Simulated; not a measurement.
# Relaxation around Si on the Sn site in SnO₂

Si on the Sn site in SnO₂, a crystal with space group P4₂/mnm: neutral, in a supercell of 72 atoms. The atoms were relaxed with r²SCAN.

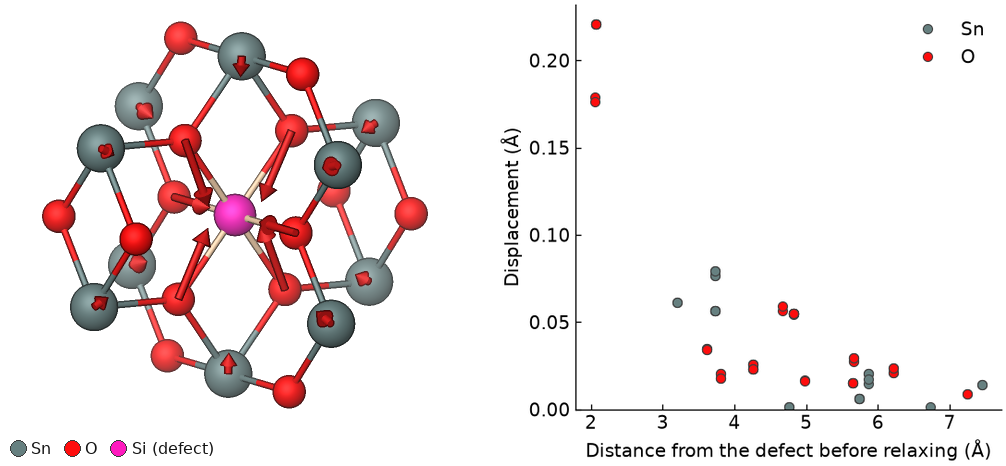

Left: the surroundings of the defect before relaxing, with arrows 7 times as long as the displacements. Right: how far each other atom moves.

The nearest neighbours of the Si atom are six O. Their distance from it shrinks from 2.06 to 1.86 Å on average. The largest displacement of another atom is 0.22 Å; beyond 4.8 Å, half the shortest distance between a defect and its periodic image, no atom moves by more than 0.06 Å.

The run (relaxation of atoms, r2SCAN, SiSn23O48, 72 atoms, k-mesh 1×1×1, cutoff 500 eV) took 2.6 min on 4 threads of Arm Neoverse V2, shared host.
